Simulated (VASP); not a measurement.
# Electronic density of states of MgS

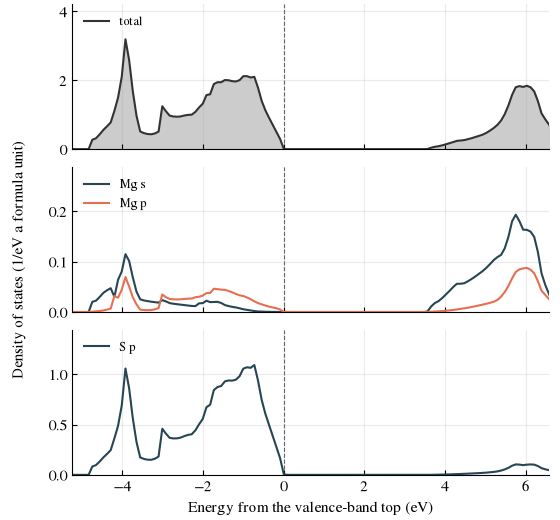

Niningerite (MgS) (space group Fm3̄m, No. 225); a = 5.193 Å. Calculated in VASP with the r²SCAN functional (9 × 9 × 9 k-points). The cell was relaxed with r²SCAN. Zero is the top of the valence band.

On the mesh of the run the filled and the empty states are 3.58 eV apart. A run along a band path gives 3.44 eV. The filled states reach without a break from zero down to about −4.7 eV and hold 6 electrons a formula unit; taken together they are mainly S p (about 40 %). The run's other 2 electrons a formula unit lie deeper. r²SCAN as a rule gives too small a gap, so the measured one is probably larger. The curves by orbital and the shares of the total count only what lies inside spheres round the atoms; the rest lies between them.

Cost of the run (VASP, SCF and DOS, r2SCAN, MgS, 2 atoms, k-mesh 9×9×9, cutoff 400 eV): 25 s of wall time on 2 MPI ranks of AMD EPYC 7R43 (Zen 3), shared host.
